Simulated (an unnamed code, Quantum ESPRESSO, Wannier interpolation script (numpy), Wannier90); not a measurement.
# TePb: Hall conductivities by two programs, part 2 of 2

The same cell of TePb goes through two programs. Which numbers are robust?

unnamed code, and Quantum ESPRESSO with Wannier90; PBE, plane waves, spinors with spin–orbit coupling; Wannier interpolation.

So far. Step 4 (Sums over the zone): On the meshes from coarse to fine the spin Hall component z:xy at 300 K reads 154, 173 and 162 (hbar/e) S/cm. The last step changes it by about 7 %. Step 5 (Self-consistent run, Quantum ESPRESSO): The run, held to time reversal, converged; its Fermi energy lies at 9.08 eV on this program's zero.

## 9. Sums over the zone

Level of this step: Wannier interpolation of PBE plane-wave DFT on spinors with spin-orbit coupling, PseudoDojo norm-conserving fully relativistic potentials; rigid bands, intrinsic parts (Wannier interpolation script (numpy)).

The same sums are made on Wannier90's model.

A script takes Wannier90's subspace and gauge as they are, with no iterations of its own, and reads the exact spin matrices. Pairs of states closer than 0.02 eV are damped in the spin and orbital sums (the key broadening serves the optics alone). Meshes are rounded to multiples of the Wannier mesh, and the results are averaged over the point group, which imposes its zeros and equalities. 

The input, berry.in:

```
seed = w
model = wannier90
reduce_mesh = true
fermi_energy = 9.07033
temperature = 300
threads = 2
meshes = 28 28 28  56 56 56  84 84 84
outer_window = -3.19 16.63
frozen_window = -3.19 10.71
broadening = 0.1
```

On the command line:

```sh
python berry.py berry.in
```

What it wrote:

```text
Wannier interpolation of Berry-phase quantities

 bands 26, functions 16, k-points 64 (4 4 4), neighbours 8
 states in the outer window: 16 to 24; frozen: 10 to 14
 subspace: Omega_I = 26.7298 A^2 [...]; least singular value of the projections 5.79e-01; [...]; share on the trial orbitals 0.9926
 total spread 38.3325 A^2
   n      centre (A)                     spread (A^2)
   1    3.2310    3.2310    3.2310     1.4058
   2    3.2310    3.2310    3.2310     1.4058
   3    3.2310    3.2310    3.2310     2.2478
   4    3.2310    3.2310    3.2310     2.2478
   5    3.2310    3.2310    3.2310     2.2478
   6    3.2310    3.2310    3.2310     2.2478
[...]
sums are averaged over 96 operations of the point group (48 with time reversal)
 model ready after 0 s

 anomalous Hall conductivity at the Fermi level (S/cm)
   mesh            T = 0: yz          zx          xy    |  T: yz          zx          xy       seconds   points summed
   28   28   28          0.0         0.0         0.0  |         0.0         0.0         0.0       6.6     21952
   56   56   56          0.0         0.0         0.0  |         0.0         0.0         0.0       2.1      6656
   84   84   84          0.0         0.0         0.0  |         0.0         0.0         0.0       5.6     18304
 mesh 28 28 28: spin Hall z:xy x:yz y:zx     159.7     159.7     159.7; orbital      65.9      65.9      65.9; Nernst   0.000   0.000   0.000
 mesh 56 56 56: spin Hall z:xy x:yz y:zx     177.1     177.1     177.1; orbital      51.8      51.8      51.8; Nernst   0.000   0.000   0.000
 mesh 84 84 84: spin Hall z:xy x:yz y:zx     166.5     166.5     166.5; orbital      60.4      60.4      60.4; Nernst   0.000   0.000   0.000
 largest part removed by the averaging on the shifted mesh 28 28 28 (noise of model and mesh): ahc 0, shc 5, ohc 12

 at the Fermi level, T = 300 K: states below 10.000, density of states 0.006 /eV a cell
[...]
plasma energies xx yy zz (eV):    0.170    0.170    0.170
[...]
spin Hall conductivity ((hbar/e) S/cm); rows current, columns field
   x         0.0        0.0        0.0
             0.0        0.0      166.5
             0.0     -166.5        0.0
   y         0.0        0.0     -166.5
             0.0        0.0        0.0
           166.5        0.0        0.0
   z         0.0      166.5        0.0
          -166.5        0.0        0.0
             0.0        0.0        0.0
 orbital (atom-centred) Hall conductivity ((hbar/e) S/cm); rows current, columns field
   x         0.0        0.0        0.0
             0.0        0.0       60.4
             0.0      -60.4        0.0
   y         0.0        0.0      -60.4
             0.0        0.0        0.0
            60.4        0.0        0.0
   z         0.0       60.4        0.0
           -60.4        0.0        0.0
             0.0        0.0        0.0
[...]
done after 15 s
```

The job ended after 15 s (2 threads of Arm Neoverse V2, shared host; peak memory 0.12 GiB).

The model follows the run's bands within 1.55 eV of the Fermi energy to 19 meV r.m.s. and 103 meV at worst, inside the 50 and 400 meV that were set as limits.

On the meshes from coarse to fine the spin Hall component z:xy at 300 K reads 160, 177 and 166 (hbar/e) S/cm. The last step changes it by about 6 %.

## 10. Side by side

Potentials: norm-conserving in the unnamed code, norm-conserving in Quantum ESPRESSO (PseudoDojo in both, but not the same files for Te). Cutoffs 870 and 925.2 eV, self-consistent meshes 6×6×6 and 6×6×6, smearing 0.05 and 0.05 eV.

```
                                              quantity  unnamed  Quantum ESPRESSO
                spin Hall conductivity ((hbar/e) S/cm)      162               166
miss along the path near the Fermi energy, r.m.s. (eV)  0.01952            0.0187
```

The runs together, line z:xy. The spin Hall conductivity, z:xy by shift of the Fermi energy, zero at the neutral filling; values in (hbar/e) S/cm:

| shift of the Fermi energy (eV) | unnamed code | Quantum ESPRESSO |
| --- | --- | --- |
| -1.4 | 461 | 462 |
| -1.2 | 466 | 467 |
| -1.0 | 407 | 406 |
| -0.8 | 415 | 412 |
| -0.6 | 378 | 376 |
| -0.4 | 298 | 300 |
| -0.2 | 166 | 172 |
| 0.0 | 162 | 166 |
| 0.2 | 113 | 118 |
| 0.4 | 104 | 108 |
| 0.6 | 127 | 132 |
| 0.8 | 175 | 180 |
| 1.0 | 207 | 212 |
| 1.2 | 213 | 217 |
| 1.4 | 214 | 216 |

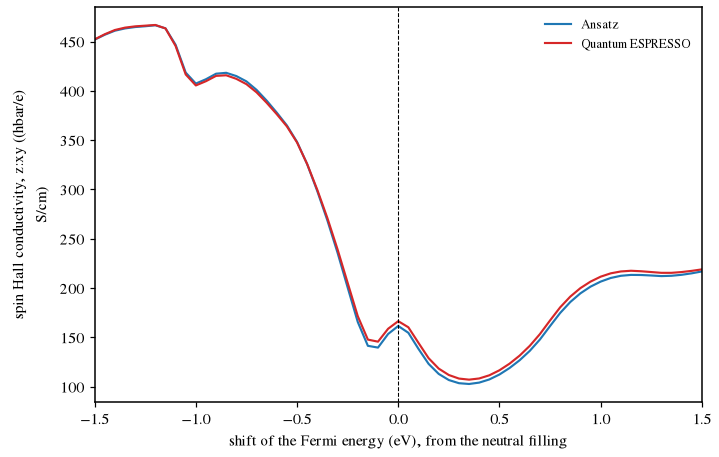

Spin Hall conductivity, z:xy, plotted against shift of the Fermi energy.

## 11. A check by hand

The volume an atom is 33.73 Å³, and its cube root, d = 3.23 Å, serves as a length scale. One conductance quantum over that length gives (e²/h)/d = 3.874×10⁻⁵ S / 3.23×10⁻⁸ cm = 1199 S/cm. The computed 166 (ħ/e) × S/cm is 0.14 of that.

## 12. Outcome

- spin Hall conductivity, the unnamed code: 162 (hbar/e) S/cm
- spin Hall conductivity, Quantum ESPRESSO: 166 (hbar/e) S/cm

**Reading.** The spin Hall conductivities, 162 and 166, differ by 2.4 % of the larger, which lies inside the last mesh step of the sums (11), so no difference between the programs is shown. Both models are summed by one script on like meshes, so this tests the states and the Wannier functions, not the sum. The spin operators differ too: projected for the unnamed code, exact for Quantum ESPRESSO. postw90, at 0 K, on coarse meshes and at the typed Fermi energy, gives a spin Hall component z:xy of 222 on 28×28×28; sums at 0 K on such meshes scatter, so these are rough checks. The orbital Hall values in the logs, 53 and 60, use the same shells but different trial orbitals. Only the intrinsic part is computed; wherever there are carriers, scattering adds side-jump and skew parts of either sign.

[Logs and program files are shortened in this print: banners, set-up blocks, solver, clock and traceback lines can be left out without a mark of their own.]

[Logs are printed without paths, hosts, clocks, repeated set-up lines and the standing remarks that a program may print on its own settings, such as how far it seeks lower states.]

[Hosts, paths, dates, database ids (printed as entryN), source tags and the programs' standing remarks are cut or masked in the printed files.]

[Where a cell is said to come from a database of computed structures, the database is the Materials Project.]

[Lattice constants of own cells that a recipe calls measured were typed without a cited source.]

[This study's Quantum ESPRESSO runs used version 7.5.]
